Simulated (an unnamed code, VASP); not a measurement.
**Cross-check of KBr between VASP and the unnamed code**

Wanted: the spread between two codes on one cell, functional and k mesh. The cell comes out of the VASP series on this material, whose earlier steps may have relaxed, scaled or displaced it; both programs get it as it stands.

Program: the unnamed code. Level of theory: plane waves, with VASP 6.6.1 beside it; relaxation of cell and atoms at LDA and relaxation of cell and atoms at PBEsol with D3(BJ). Results are calculated unless marked as measured.

**1. The starting structure**

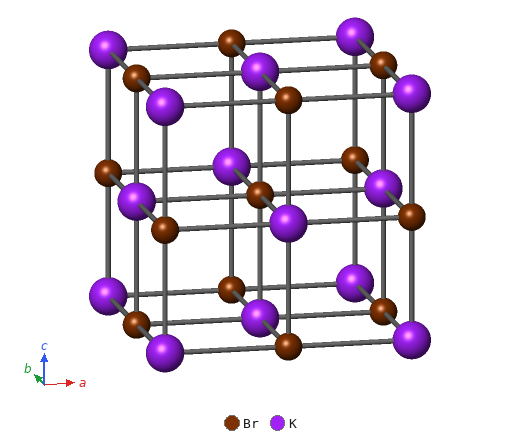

The starting structure, seen slightly off an axis (bromine brown, potassium purple). This picture shows the conventional cell, with its axes. Some periodic images of atoms are drawn too.

**2. The unnamed code: relaxation of cell and atoms, LDA**

The unnamed code runs on its default PAW (the set named soft_2) files.

The relaxed volume is the usual yardstick between codes: its relative difference is about their pressure difference at one cell divided by the bulk modulus.

Contents of input.yaml:

```yaml
crystal:
  lattice:
    - [0.0, 3.1897709733, 3.1897709733]
    - [3.1897709733, 0.0, 3.1897709733]
    - [3.1897709733, 3.1897709733, 0.0]
  atoms:
    - { symbol: Br, position: [0.5, 0.5, 0.5] }
    - { symbol: K, position: [0.0, 0.0, 0.0] }
hamiltonian:
  xc: lda
  pseudopotentials: { kind: paw }
kpoints:
  mp_grid: { grid: [6, 6, 6] }
scf:
  occupations: { method: gaussian, width: 0.03 }
relax:
  f_tol: 0.01
  max_steps: 60
  cell: { stress_tol: 0.05 }
output:
  forces: true
  stress: true
```

Run with:

```bash
$ dft run input.yaml --threads 4 --pin off --max-ram 9216MiB --backend cpu --events-out ev --progress --plain --runs-dir out
```

Numbers of over 12 decimals in the logs are rounded to 6 here.

The program printed:

```text
Engine: dft, aarch64-unknown-linux-gnu
Pseudopotentials: kind: paw
Pseudopotential: Br, paw, valence charge 7, recommended cutoff 420 eV (normal), Br.paw
Pseudopotential: K, paw, valence charge 9, recommended cutoff 420 eV (normal), K.paw
Functional definition: SPW92
  exchange = slater_x
  correlation = pw_c
Crystal: 2 atoms, lattice volume = 64.910 Å³
Basis set: ecut = 420 eV, 1243 PW (Γ)
Bands: 12, of which v1, the nominal top of the filled ones, is band 8 counted from 1 (7 counted from 0)
Symmetry: 48 space group operations
Space group: Fm-3m (ITA 225), of the structure as read, at distance tolerance 4.0e-5 Å
k-points: 16 of 216
Non-local potential: Br, projectors of the file, l = 0: 2, l = 1: 2, l = 2: 2
Non-local potential: K, projectors of the file, l = 0: 3, l = 1: 2, l = 2: 2
PAW form: soft (Blöchl's): semilocal exchange-correlation on the pseudo side does not see the compensation charge
PAW frozen core: Br, regenerated for the run's functional, and the local potential with it (the file was generated under x = pbe(κ = 0.804, μ = 0.219515), c = pbe(β = 0.066725))
PAW frozen core: K, regenerated for the run's functional, and the local potential with it (the file was generated under x = pbe(κ = 0.804, μ = 0.219515), c = pbe(β = 0.066725))
PAW one-centre angular grid: Br, 110 points (default); XC on 64 Gauss nodes
PAW one-centre angular grid: K, 110 points (default); XC on 64 Gauss nodes
Initial density: superposition of atomic densities (neutral atoms: chi_scale 0, normalization atom), corrected by the library's trained network
Initial wavefunctions: pseudopotential atomic-orbital guess
Functional: x = slater, c = lda
SCF iter   1: F=—  HF=-4193.641391 eV  |F-HF|=—  |Δ(HF+E_count)|=         —  Δρ=4.98e-3  dr2=9.65e-3  ethr=1.77e-3  ⟨swp⟩=6.6  Hψ=1319  notcnv=0
preconditioner: auto → none  [insulator: Δε(μ)=4.274 eV  Ē_g=14.644 eV  σ=0.030 eV  W_gap=1.00  n_scr=14 (ndim 8)  ℏωp=17.2 eV  f_vac=0.042  D(μ)=0.00/eV (n_scr^D=0)  ε∞_Penn≈2.4]
SCF iter   2: F=—  HF=-4193.638338 eV  |F-HF|=—  |Δ(HF+E_count)|=   3.05e-3  Δρ=2.41e-3  dr2=1.79e-3  ethr=6.03e-5  ⟨swp⟩=2.5  Hψ=471  notcnv=0
SCF iter   3: F=—  HF=-4193.637914 eV  |F-HF|=—  |Δ(HF+E_count)|=   4.24e-4  Δρ=2.77e-4  dr2=3.98e-5  ethr=1.12e-5  ⟨swp⟩=1.1  Hψ=194  notcnv=0
SCF iter   4: F=—  HF=-4193.637901 eV  |F-HF|=—  |Δ(HF+E_count)|=   1.38e-5  Δρ=3.97e-5  dr2=1.61e-6  ethr=2.49e-7  ⟨swp⟩=2.0  Hψ=320  notcnv=0
iter 5 did not close the SCF: its close was put off for the readings that it lacked (scf_convergence_deferred on its scf_iter line)
SCF iter   5: F=-4193.637900 eV  HF=-4193.637900 eV  |F-HF|=3.48e-8  |Δ(HF+E_count)|=   4.97e-7  Δρ=1.65e-5  dr2=7.50e-8  ethr=1.01e-8  ⟨swp⟩=2.1  Hψ=290  notcnv=0
SCF iter   6: F=-4193.637900 eV  HF=-4193.637900 eV  |F-HF|=1.70e-8  |Δ(HF+E_count)|=   6.38e-9  Δρ=4.67e-6  dr2=1.99e-8  ethr=4.69e-10  ⟨swp⟩=3.0  Hψ=795  notcnv=0
SCF 1 converged in 6 iterations: F = -4193.637900 eV  dr2 = 1.99e-8
  greatest PAW one-centre occupation: 0.985 electrons in one spin orbital (limit 2), on the K atom at site 1 (counted from 0), in its partial waves of l = 0
relax step   1: F+E_penalty+E_count = -4193.63790003 eV  Δ(F+E_penalty+E_count) = +0.000e0 eV  max|allowed force component| = 1.331e-30 eV/Å  Δτ_max = 0.0000 Å  P = -0.075 GPa  Ω = 64.910 Å³  (6 SCF iters, dr2 threshold 1.00e-7 eV, accepted)
[...]
relax step   2: F+E_penalty+E_count = -4193.63796126 eV  Δ(F+E_penalty+E_count) = -6.124e-5 eV  max|allowed force component| = 6.442e-30 eV/Å  Δτ_max = 0.0000 Å  P = -0.031 GPa  Ω = 64.766 Å³  energy of the carried Pulay correction = +1.371e-5 eV  (4 SCF iters, dr2 threshold 1.41e-8 eV, accepted)
[...]
relax step   3: F+E_penalty+E_count = -4193.63793491 eV  Δ(F+E_penalty+E_count) = +2.635e-5 eV  max|allowed force component| = 7.100e-30 eV/Å  Δτ_max = 0.0000 Å  P = -0.031 GPa  Ω = 64.766 Å³  stress off target by 3.07e-2 GPa  SCF on the basis re-selected at this cell (its energy is not comparable with the rows above)  (4 SCF iters)
basis re-selected at this cell: Δ(F+E_penalty+E_count) = +2.635e-5 eV, ΔP = +0.000 GPa vs the last step (what re-selecting the basis moved, of the pressure what is left beyond the Pulay correction that the steps carried, after the strain that the cell walked since its last selection, with what the two solves' SCF thresholds leave and, on support functions, any second-order correction that the steps lacked; it is no m [...]
SCF converged after 4 iterations
Free energy (F): -4193.637935 eV
Harris-Foulkes:  -4193.637935 eV  (|F-HF|=0.00e0)
Internal energy: -4193.637935 eV  (E = F + TS)
E sigma→0 (E₀):  -4193.637935 eV
Fermi energy:    3.701788 eV
--- Per-component energies (eV) ---
  E_band       = -124.291514
  E_kinetic    = 389.102276
  E_local      = -798.924264  (includes V_loc(G=0)·N_el)
  E_nonlocal   = 87.265946
  E_hartree    = 255.314818
  E_xc         = -395.280078
  E_vxc        = -269.750879  (∫ρ·V_xc dr)
  E_paw        = -2903.338619  (= ΣΔE_a)
  E_vpaw       = -42.614227  (= ΣTr[D̂ρ^β])
  E_aug_tail   = -0.000003  (compensation charges beyond the density's cutoff)
  E_ewald      = -828.242021
  E_core_change = 0.464011  (= ΣΔE_core)
  E_smearing   = -0.000000  (= −TS)
  E_closure    = -0.000000  (closes the sum)
  Σ components = -4193.637935   (vs F -4193.637935, Δ=0.00e0)
--- Forces (eV/Å), atoms counted from 1 ---
  atom   1  Br    -0.00000000    -0.00000000     0.00000000
  atom   2  K      0.00000000    -0.00000000    -0.00000000
  max |Σ_I F_I| component: 1.21e-29 eV/Å
--- Stress (GPa, compression-positive) ---
       -0.030654      -0.000000      -0.000000
       -0.000000      -0.030654      -0.000000
       -0.000000       0.000000      -0.030654
  P = ⅓ Tr σ = -0.0307 GPa (-0.307 kbar)
--- Relaxed structure (2 steps of the walk, 2 accepted, 1 SCFs on fresh bases) ---
  F+E_penalty+E_count = -4193.63793491 eV   max|allowed force component| = 7.100e-30 eV/Å   (the final SCF, on the basis selected at the relaxed cell)
  cell:  # Å, volume = 64.7660 Å³
    - [0, 3.187418, 3.187418]
    - [3.187418, 0, 3.187418]
    - [3.187418, 3.187418, 0]
  atoms:
    - { symbol: Br, position: [0.500000, 0.500000, 0.500000] }
    - { symbol: K, position: [0, 0, 0] }
```

Run time: 0.87 s. Hardware: 4 threads of Arm Neoverse V1, shared host; peak memory 0.3 GiB.

**3. VASP: relaxation of cell and atoms, LDA**

The same cell, functional (in two slightly different forms), mesh and smearing now go to VASP, with its own data sets and cutoff.

Lines of VASP's logs that name or quote its potential files are left out.

Contents of INCAR:

```
SYSTEM = KBr
PREC = Accurate
ENCUT = 450
EDIFF = 1E-06
NELM = 100
ISMEAR = 0
SIGMA = 0.03
LREAL = .FALSE.
ALGO = Normal
GGA = CA
NBANDS = 14
LORBIT = 11
LWAVE = .FALSE.
LCHARG = .FALSE.
KPAR = 4
IBRION = 2
NSW = 50
ISIF = 3
EDIFFG = -0.006
```

Contents of POSCAR:

```
KBr
1.0
    0.0000000000      3.1897709733      3.1897709733
    3.1897709733      0.0000000000      3.1897709733
    3.1897709733      3.1897709733      0.0000000000
Br K
1 1
Direct
    0.5000000000      0.5000000000      0.5000000000
    0.0000000000      0.0000000000      0.0000000000
```

Contents of KPOINTS:

```
Automatic mesh
0
Gamma
6 6 6
0 0 0
```

The projector-augmented-wave data sets are Br and K_sv (LDA family, release 64).

Run with:

```bash
$ mpirun -np 4 vasp_std
```

The program printed:

```text
[banner, memory and clock lines left out]
running    4 mpi-ranks, on    1 nodes
 distrk:  each k-point on    1 cores,    4 groups
 distr:  one band on    1 cores,    1 groups

 POSCAR found type information on POSCAR BrK
 POSCAR found :  2 types and       2 ions
 LDA part: xc-table for (Slater(with rela. corr.)+CA(PZ))
 , standard interpolation
 POSCAR, INCAR and KPOINTS ok, starting setup
 FFT: planning ... GRIDC
 FFT: planning ... GRID_SOFT
 FFT: planning ... GRID
 WAVECAR not read
 entering main loop
       N       E                     dE             d eps       ncg     rms          rms(c)
DAV:   1     0.955242890890E+02    0.95524E+02   -0.63754E+03   448   0.909E+02
DAV:   2    -0.117454858435E+01   -0.96699E+02   -0.87582E+02   568   0.244E+02
DAV:   3    -0.682382672304E+01   -0.56493E+01   -0.56230E+01   598   0.506E+01
DAV:   4    -0.700515758904E+01   -0.18133E+00   -0.18128E+00   726   0.890E+00
DAV:   5    -0.700624449182E+01   -0.10869E-02   -0.10869E-02   592   0.767E-01    0.402E+00
DAV:   6    -0.685526135469E+01    0.15098E+00   -0.19697E-01   532   0.233E+00    0.290E+00
DAV:   7    -0.683393013739E+01    0.21331E-01   -0.79134E-02   576   0.162E+00    0.128E+00
DAV:   8    -0.683441987712E+01   -0.48974E-03   -0.90955E-03   566   0.753E-01    0.181E-01
DAV:   9    -0.683441227161E+01    0.76055E-05   -0.16184E-04   620   0.856E-02    0.721E-02
DAV:  10    -0.683447305950E+01   -0.60788E-04   -0.69324E-05   484   0.457E-02    0.315E-02
DAV:  11    -0.683447162968E+01    0.14298E-05   -0.59908E-06   592   0.176E-02    0.461E-03
DAV:  12    -0.683447189295E+01   -0.26327E-06   -0.26968E-07   350   0.410E-03
   1 F= -.68344719E+01 E0= -.68344719E+01  d E =-.683447E+01
 curvature:   0.00 expect dE= 0.000E+00 dE for cont linesearch  0.000E+00
 trial: gam= 0.00000 g(F)=  0.116E-59 g(S)=  0.943E-06 ort = 0.000E+00 (trialstep = 0.100E+01)
 search vector abs. value=  0.943E-06
 reached required accuracy - stopping structural energy minimisation
```

Parts of OUTCAR (step 3):

```text
ion  position               nearest neighbor table
   1  0.500  0.500  0.500-   2 3.19   2 3.19   2 3.19   2 3.19   2 3.19   2 3.19
   2  0.000  0.000  0.000-   1 3.19   1 3.19   1 3.19   1 3.19   1 3.19   1 3.19

  LATTYP: Found a face centered cubic cell.
 ALAT       =     6.3795419466

 Subroutine GETGRP returns: Found 48 space group operations
 (whereof 48 operations were pure point group operations)

The static configuration has the point symmetry O_h .

 Found     16 irreducible k-points:

   k-points           NKPTS =     16   k-points in BZ     NKDIM =     16   number of bands    NBANDS=     14

   dimension x,y,z NGX =    32 NGY =   32 NGZ =   32
   dimension x,y,z NGXF=    64 NGYF=   64 NGZF=   64

   ENCUT  =  450.0 eV  33.07 Ry    5.75 a.u.   7.80  7.80  7.80*2*pi/ulx,y,z

   NELECT =      16.0000    total number of electrons

 k-points in reciprocal lattice and weights: Automatic mesh
   0.00000000  0.00000000  0.00000000       0.005
   0.16666667  0.00000000  0.00000000       0.037
   0.33333333  0.00000000  0.00000000       0.037
   0.50000000  0.00000000  0.00000000       0.019
   0.16666667  0.16666667  0.00000000       0.028
   0.33333333  0.16666667  0.00000000       0.111
   0.50000000  0.16666667  0.00000000       0.111
  -0.33333333  0.16666667  0.00000000       0.111
  -0.16666667  0.16666667  0.00000000       0.056
[...]
-0.33333333  0.33333333  0.16666667       0.111
  -0.33333333  0.50000000  0.16666667       0.056

 average (electrostatic) potential at core
       1 -70.5432       2 -35.6206

 E-fermi :  -1.3139

 k-point     1 :       0.0000    0.0000    0.0000
  band No.  band energies     occupation
    ...
      4     -12.4044      2.00000
      5     -12.4044      2.00000
      6      -1.4630      2.00000
      7      -1.4630      2.00000
      8      -1.4630      2.00000
      9       2.8549      0.00000
     10       5.8771      0.00000
     11       5.8771      0.00000
     12       5.8771      0.00000
     13       6.8224      0.00000
    ...

 k-point     2 :       0.1667    0.0000    0.0000
  band No.  band energies     occupation
    ...
      4     -12.4064      2.00000
      5     -12.3249      2.00000
      6      -1.9339      2.00000
      7      -1.5845      2.00000
      8      -1.5845      2.00000
      9       3.6019      0.00000
     10       5.7459      0.00000
     11       6.2398      0.00000
     12       6.2398      0.00000
     13       7.2510      0.00000
    ...

 k-point     3 :       0.3333    0.0000    0.0000
  band No.  band energies     occupation
    ...
      4     -12.4103      2.00000
      5     -12.1774      2.00000
      6      -2.6445      2.00000
      7      -1.8083      2.00000
      8      -1.8083      2.00000
      9       4.6761      0.00000
     10       6.2082      0.00000
     11       7.2125      0.00000
     12       7.2125      0.00000
     13       8.3121      0.00000
    ...

  Total        0.0036097      0.0036097      0.0036097     -0.0000000      0.0000000      0.0000000
  in kB        0.0890988      0.0890988      0.0890988     -0.0000000      0.0000000      0.0000000
  external PRESSURE =       0.0890988 kB  Pullay stress =       0.0000000 kB

  energy-cutoff  :      450.00
  volume of cell :       64.91
      direct lattice vectors                 reciprocal lattice vectors
     0.000000000  3.189770973  3.189770973    -0.156751066  0.156751066  0.156751066
     3.189770973  0.000000000  3.189770973     0.156751066 -0.156751066  0.156751066
     3.189770973  3.189770973  0.000000000     0.156751066  0.156751066 -0.156751066

 POSITION                                       TOTAL-FORCE (eV/Angst)
 -----------------------------------------------------------------------------------
      3.18977      3.18977      3.18977        -0.000000     -0.000000     -0.000000
      0.00000      0.00000      0.00000         0.000000      0.000000      0.000000
 -----------------------------------------------------------------------------------
    total drift:                                0.000000     -0.000000     -0.000000

  FREE ENERGIE OF THE ION-ELECTRON SYSTEM (eV)
  ---------------------------------------------------
  free  energy   TOTEN  =        -6.8344718930 eV

  energy  without entropy=       -6.8344718930  energy(sigma->0) =       -6.83447189

 reached required accuracy - stopping structural energy minimisation

 total charge
# of ion       s       p       d       tot
------------------------------------------
    1        1.601   3.295   0.002   4.897
    2        1.959   5.564   0.034   7.556
--------------------------------------------------
tot          3.559   8.858   0.035  12.453

[... 3 further parts left out ...]
```

CONTCAR:

```
KBr
   1.00000000000000
     0.0000000000000000    3.1897709732999999    3.1897709732999999
     3.1897709732999999    0.0000000000000000    3.1897709732999999
     3.1897709732999999    3.1897709732999999    0.0000000000000000
  Br              K
     1     1
Direct
     0.5000000000000000    0.5000000000000000    0.5000000000000000
     0.0000000000000000    0.0000000000000000    0.0000000000000000
```

**4. Differences**

Known differences besides the PAW data sets themselves: the two LDA forms differ slightly; both relaxations stop at a tolerance, which leaves soft axes loose, and VASP keeps its plane-wave basis; the cutoff is 420 eV in the unnamed code and 450 eV in VASP; the unnamed code makes its cores anew for this functional, VASP keeps those of its LDA data sets; the unnamed code adds a Pulay correction to the stress that steers its cell, VASP none. Total energies have different zeros and are not compared.

Compared:

| quantity | unnamed code | VASP | difference |
| --- | --- | --- | --- |
| volume (Å³) | 64.77 | 64.91 | -0.22 % |
| edge a after relaxation, in the typed setting (Å) | 4.508 | 4.511 | -0.07 % |

The walks stopped with -0.03 GPa left in the unnamed code and 0.01 GPa in VASP; each walk ends within a tolerance, so the volume difference is uncertain by about these residues over the bulk modulus, most in soft cells.

(Continued in part 2 of 2.)

[Lines on the potential files, build, host, timing and source positions are cut from VASP's logs without a mark.]

[Logs are printed without paths, hosts, clocks, repeated set-up lines and the standing remarks that a program may print on its own settings, such as how far it seeks lower states.]

[Hosts, paths, dates, database ids (printed as entryN), source tags and the programs' standing remarks are cut or masked in the printed files.]
